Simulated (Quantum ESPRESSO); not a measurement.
## ZnSe (Stilleite): vibrational entropy S against temperature, fitted and tested on a withheld row

System: ZnSe (Stilleite), 1 Zn and 1 Se in the cell, space group F-43m. Cell as run: a = 3.936, b = 3.936, c = 3.936 Å, angles 60.0, 60.0, 60.0°, 2 atoms. From the study “ZnSe (Stilleite): from the cell to the phonon bands”.

Method: DFT LDA, scalar-relativistic, plane waves, JTH PAW pseudopotentials (Quantum ESPRESSO 7.5). Settings shared by all rows: cutoff 50 Ry, 8×8×8 k-mesh, fixed occupations, 4×4×4 q-mesh, acoustic sum rule “simple”, DOS mesh 14×14×14. These are harmonic frequencies at zero temperature: anharmonic shifts and linewidths and thermal expansion are left out.

Harmonic thermodynamic functions per atom, summed over the density of states scaled to three modes an atom; melting is ignored.

Computed values, one withheld:

```
temperature (K)  vibrational entropy S (J/mol-atom/K)
              0                                  0.00
             50                                  4.53
            100                                 12.74
            200                                 26.19
            300                                 35.45
            400                                 42.32
            500                                     ?
            600                                 52.21
            700                                 56.00
            800                                 59.30
            900                                 62.22
           1000                                 64.83
```

Q: Choose a law, fit it, and give the withheld vibrational entropy S (temperature = 500 K).

**Law.** At high temperature the harmonic entropy is S = 3R [ln(T/θ₀) + 1] + b/T², with kθ₀ the geometric mean of ħω, so S − 3R ln T is a straight line in 1/T² (3R = 24.943 J/(mol K), T in K). Only rows from 300 K up are used. In symbols, S − 3R ln T = c0 + c1 (10⁴/T²), with vibrational entropy S in J/mol-atom/K.

**Fit.** Least squares on 7 rows: the means are 0.0371096 for 10⁴/T² and -107.296 for S − 3R ln T; the sums about the means are Sxx = 0.00829651 and Sxy = 0.0534901. So c1 = Sxy/Sxx = 6.4473 and c0 = -107.296 − c1 × 0.0371096 = -107.535.

```
temperature (K)    10⁴/T²  S − 3R ln T  computed     fit  computed − fit
            300   0.11111    -106.8217     35.45  35.453          -0.003
            400    0.0625    -107.1275     42.32  42.315           0.005
            600  0.027778    -107.3512     52.21  52.205           0.005
            700  0.020408    -107.4062     56.00  56.003          -0.003
            800  0.015625    -107.4369     59.30  59.303          -0.003
            900  0.012346    -107.4549     62.22  62.219           0.001
           1000      0.01    -107.4729     64.83  64.832          -0.002
```

The intercept is 3R (1 − ln θ₀), so θ₀ = exp(1 − c0/3R) = 203 K, or 141 cm⁻¹.

**Prediction.** At temperature = 500 K, 10⁴/T² = 0.04, the fit gives S − 3R ln T = -107.2771, so the law predicts 47.736 J/mol-atom/K. The computed value is 47.74 J/mol-atom/K, within one unit of its last digit of the prediction. The row lies between fitted rows, so this is an interpolation.

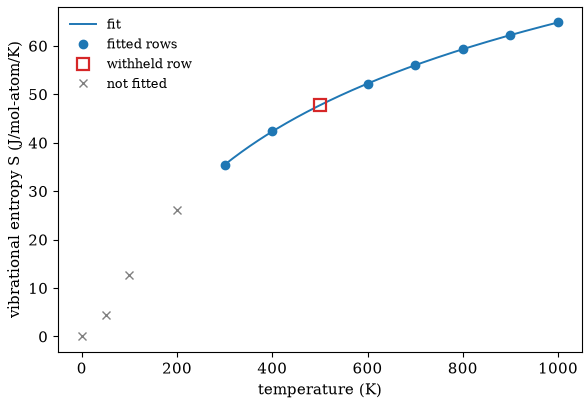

The rows, the fitted law and the withheld row.

Wall times in the study that this comes from, which may hold more runs than are used here (LDA, ZnSe, 2 atoms, k-mesh 8×8×8, cutoff 50 Ry), on shared hosts:

| program | run | q-mesh | hardware | wall time |
| --- | --- | --- | --- | --- |
| Quantum ESPRESSO's pw.x | SCF | – | 4 MPI ranks of Intel Xeon 6975P-C (Granite Rapids) | 5.4 s |
| Quantum ESPRESSO's ph.x | phonons by linear response | 4×4×4 | 4 MPI ranks of Intel Xeon 6975P-C (Granite Rapids) | 23 min |
| Quantum ESPRESSO's matdyn.x | phonon density of states | 4×4×4 | 1 thread of Intel Xeon 6975P-C (Granite Rapids) | 5 s |

Each time is that of one step. Some steps read the files of earlier runs, which need not all be listed here.

[Host names and launcher messages were left out of these logs when they were recorded.]

[Logs are printed without paths, hosts, clocks, repeated set-up lines and the standing remarks that a program may print on its own settings, such as how far it seeks lower states.]

[Hosts, paths, dates, database ids (printed as entryN), source tags and the programs' standing remarks are cut or masked in the printed files.]
